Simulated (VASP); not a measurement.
# Bands of Ni₃Pt along high-symmetry lines by spin

Ni₃Pt, cubic, space group Pm3̄m (No. 221), with a = 3.613 Å. Calculated in VASP with the r²SCAN functional (6 × 6 × 6 k-points). The cell of 4 atoms carries a moment of 2.89 μB. Zero is the Fermi level, the same for both spins.

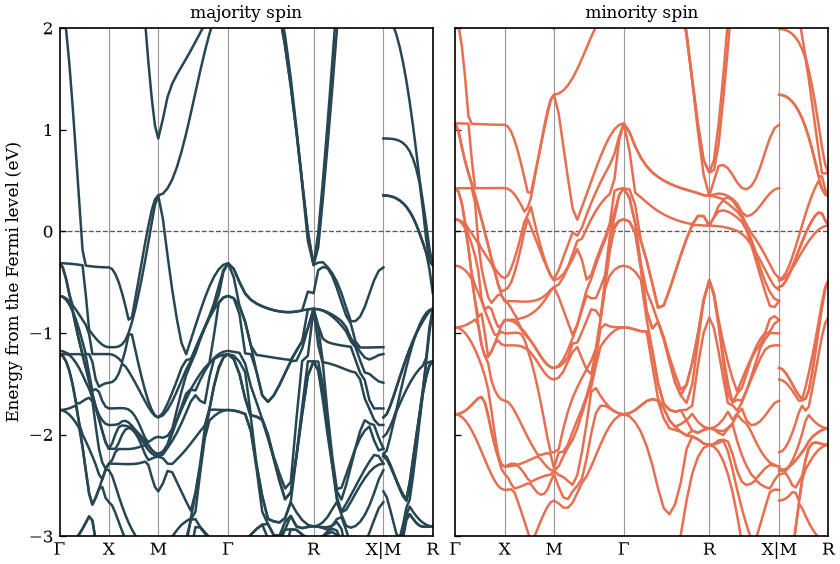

Four majority bands cross the Fermi level. Seven minority bands cross the Fermi level. The bands are those of this one magnetic state; whether another order of the moments lies lower isn't tested here. No spin–orbit coupling is included, which for Pt changes the bands noticeably. The structure is taken as given: this run doesn't tell whether it is the form that the compound takes at room conditions.

Run time: 3.2 min on 8 MPI ranks of AMD EPYC 7R43 (Zen 3), shared host (VASP, SCF and bands, r2SCAN+rVV10, spin-polarised, Ni3Pt, 4 atoms, k-mesh 6×6×6, cutoff 400 eV).
